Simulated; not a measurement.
Run report: SiH$_{3}$Cl, geometry relaxation

- system: SiH$_{3}$Cl
- method: RKS PBE0-D4/def2-TZVP

Figures and captions count atoms from 1; the log counts them from 0 in places.

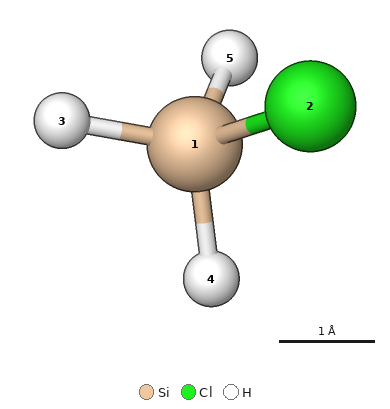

**Figure 1.** The structure as given in the input (ball-and-stick view, seen at a tilt; atoms are numbered from 1 in the order of the input).

Results in brief

| quantity | value |
| --- | --- |
| outcome | converged |
| total energy | −20443.3965 eV |
| mean-field energy | −20443.3342 eV |
| dispersion energy | −0.0623 eV |
| SCF solution under orbital rotations | stable |
| largest force (length of the vector) at the end | 0.004 eV/Å |
| dipole moment | 1.26 D |
| hardware | 4 threads of Arm Neoverse V1, 23 GiB of memory available, shared host |
| wall time | 2.3 s (CPU time 7.7 s) |
| peak memory | 0.56 GiB |

Input file
```yaml
crystal:
  periodic: [false, false, false]
  atoms:
    - {symbol: Si, position_ang: [-0.332974, -0.140249, 1.654101]}
    - {symbol: Cl, position_ang: [1.483426, -1.102101, 1.517127]}
    - {symbol: H, position_ang: [-0.754627, -0.189776, 3.073725]}
    - {symbol: H, position_ang: [-1.310365, -0.850859, 0.801591]}
    - {symbol: H, position_ang: [-0.160884, 1.261948, 1.216597]}
basis:
  gaussian: {orbitals: def2-TZVP}
hamiltonian: {xc: pbe0, dispersion: d4}
relax: {f_tol: 0.005, max_steps: 200}
```

Run as:
```bash
dft run in.yaml --threads 4 --pin off --events-out ev --progress --plain --max-ram 9574MiB
```

Log
```
Functional definition: PBE0
  name "PBE0"
  cite "Adamo & Barone, J. Chem. Phys. 110, 6158 (1999) doi:10.1063/1.478522"
  cite "Perdew, Burke & Ernzerhof, Phys. Rev. Lett. 77, 3865 (1996) doi:10.1103/PhysRevLett.77.3865"
  parent pbe
  parameter a = 0.25
  parameter kappa = 0.804
  parameter beta = 0.06672455060314922
  exchange = (1 - a)*pbe_x(kappa = kappa, mu = beta*pi^2/3) + a*exact_x
  correlation = pbe_c(beta = beta)
668 factors; their error is unknown
mean field evaluation 1: about -20442.9749 eV, gradient 1.0e1 eV
mean field evaluation 2: about -20443.1882 eV, gradient 6.4e0 eV
mean field evaluation 4: about -20443.2622 eV, gradient 1.5e-1 eV
mean field evaluation 8: about -20443.3328 eV, gradient 2.0e-2 eV
mean field -20443.33277374 eV, -751.2786224464 hartree, gradient 2.2e-5 eV, S^2 0.000000; 0 other end points of the search recorded, 0 dependent functions left out
the calculation of the forces begins
reference -20443.33280020 eV, -751.2786234188 hartree; 17, 17 occupied and 75, 75 virtual orbitals, 668 factors
relax step   1: F+E_penalty+E_count = -20443.39507023 eV  Δ(F+E_penalty+E_count) = +0.000e0 eV  max|allowed force component| = 1.371e-1 eV/Å  Δτ_max = 0.0000 Å  (22 SCF iters, accepted)
these checks for a lower state are left out or cut short: starts, cluster_reference, orbital_swaps, neighbouring_geometries, increment
668 factors; their error is unknown
mean field evaluation 16: about -20443.2636 eV, gradient 1.8e-3 eV
mean field -20443.33400766 eV, -751.2786677919 hartree, gradient 4.7e-5 eV, S^2 0.000000; 0 other end points of the search recorded, 0 dependent functions left out
the calculation of the forces begins
reference -20443.33403406 eV, -751.2786687623 hartree; 17, 17 occupied and 75, 75 virtual orbitals, 668 factors
relax step   2: F+E_penalty+E_count = -20443.39631550 eV  Δ(F+E_penalty+E_count) = -1.245e-3 eV  max|allowed force component| = 2.250e-2 eV/Å  Δτ_max = 0.0163 Å  (24 SCF iters, accepted)
these checks for a lower state are left out or cut short: starts, cluster_reference, orbital_swaps, neighbouring_geometries, increment
668 factors; their error is unknown
mean field -20443.33419770 eV, -751.2786747759 hartree, gradient 4.6e-5 eV, S^2 0.000000; 0 other end points of the search recorded, 0 dependent functions left out
the calculation of the forces begins
reference -20443.33422411 eV, -751.2786757466 hartree; 17, 17 occupied and 75, 75 virtual orbitals, 668 factors
relax step   3: F+E_penalty+E_count = -20443.39651365 eV  Δ(F+E_penalty+E_count) = -1.981e-4 eV  max|allowed force component| = 3.127e-3 eV/Å  Δτ_max = 0.0057 Å  (25 SCF iters, accepted)
668 factors; their error is unknown
mean field evaluation 32: about -20443.2635 eV, gradient 2.8e-2 eV
```

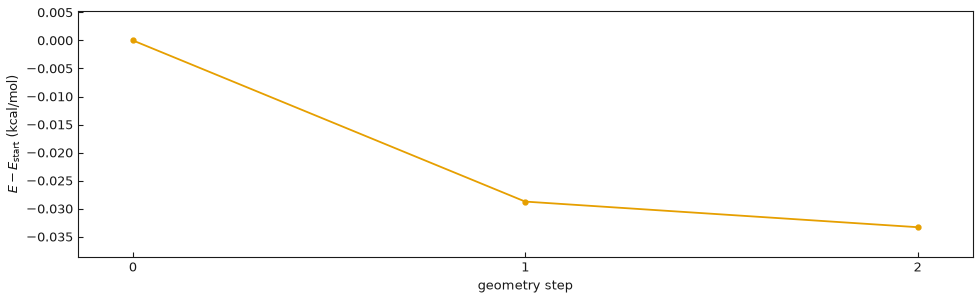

**Figure 2.** Progress of the relaxation, step by step (the first geometry is step 0 here and step 1 in the log). Over 2 geometry steps the energy falls by 0.03 kcal/mol. The largest force component goes from 0.14 to 0.0031 eV/Å. The largest moves after the best rigid fit, 0.011 Å, are those of Si1 and H3. By element the largest moves are H 0.011 Å, Si 0.010 Å, Cl 0.009 Å. Among the contacts that change: Si1–Cl2 2.060 → 2.054 Å. (Atoms are counted from 1 in the order of the input.)

```
mean field -20443.33419770 eV, -751.2786747759 hartree, gradient 4.6e-5 eV, S^2 0.000000; 1 other end points of the search recorded, 0 dependent functions left out
the calculation of the forces begins
reference -20443.33422411 eV, -751.2786757466 hartree; 17, 17 occupied and 75, 75 virtual orbitals, 668 factors
Total energy: -20443.39654006 eV, -751.2809658154 hartree
Atom 0 at    -0.328287    -0.144500     1.662285 Å, force     0.000193    -0.000024    -0.000387 eV/Å
Atom 1 at     1.483040    -1.100030     1.508548 Å, force    -0.003127     0.001550     0.000723 eV/Å
Atom 2 at    -0.763738    -0.185463     3.077052 Å, force     0.001421    -0.000478    -0.001464 eV/Å
Atom 3 at    -1.305975    -0.847976     0.800871 Å, force     0.001175     0.000227     0.000707 eV/Å
Atom 4 at    -0.160464     1.256931     1.214385 Å, force     0.000339    -0.001274     0.000420 eV/Å
Dipole moment:    -0.231255     0.121984     0.019675 e Å
```

Trajectory as extended XYZ (Å, eV, eV/Å), 3 frames, from step=1 to step=3
```
5
Properties=species:S:1:pos:R:3:forces:R:3 step=1 energy=-20443.39507
Si   -0.3330   -0.1402    1.6541    0.1371  -0.1017   0.1356
Cl    1.4834   -1.1021    1.5171   -0.0865   0.0544  -0.0340
H    -0.7546   -0.1898    3.0737   -0.0313   0.0224  -0.0256
H    -1.3104   -0.8509    0.8016   -0.0131   0.0072  -0.0394
H    -0.1609    1.2619    1.2166   -0.0062   0.0177  -0.0367
5
Properties=species:S:1:pos:R:3:forces:R:3 step=2 energy=-20443.39632
Si   -0.3282   -0.1452    1.6652    0.0167  -0.0040  -0.0220
Cl    1.4842   -1.0997    1.5039   -0.0225   0.0078   0.0210
H    -0.7686   -0.1832    3.0789    0.0184  -0.0090  -0.0058
H    -1.3034   -0.8473    0.8011   -0.0132  -0.0103   0.0009
H    -0.1595    1.2543    1.2140    0.0005   0.0154   0.0060
5
Properties=species:S:1:pos:R:3:forces:R:3 step=3 energy=-20443.39651
Si   -0.3283   -0.1445    1.6623    0.0002   0.0000  -0.0004
Cl    1.4830   -1.1000    1.5085   -0.0031   0.0015   0.0007
H    -0.7637   -0.1855    3.0771    0.0014  -0.0005  -0.0015
H    -1.3060   -0.8480    0.8009    0.0012   0.0002   0.0007
H    -0.1605    1.2569    1.2144    0.0003  -0.0013   0.0004
```
